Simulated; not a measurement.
# W₅Si₃ seen along its three axes

W₅Si₃ in the tetragonal space group I4/mcm; a = 9.598 Å and c = 4.927 Å. Cell and atoms were relaxed with PBEsol.

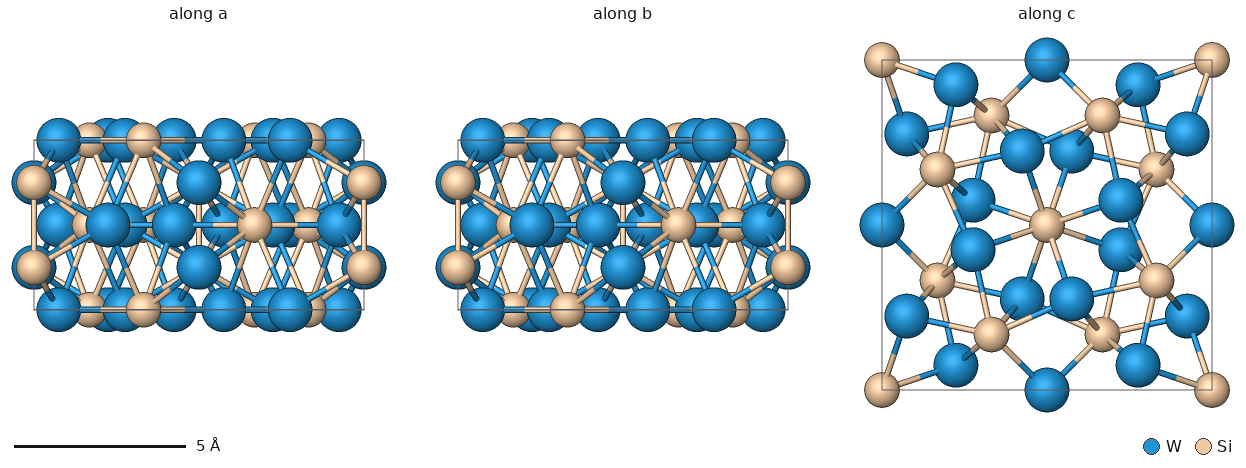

Down c the outline of the cell is a square, 9.60 Å on a side. The other two views show the cell's height c = 4.93 Å.

Atoms that lie behind one another merge in such a view: the 54 balls drawn show at 42 places down a, 42 places down b and 33 places down c.

The run says nothing on whether this crystal structure is the stable one.

Measured cost: 69 s on 8 threads of Intel Xeon at 2.70GHz, shared host (cell relaxation, PBEsol, Si3W5, 16 atoms, k-mesh 8×8×8, cutoff 420 eV).
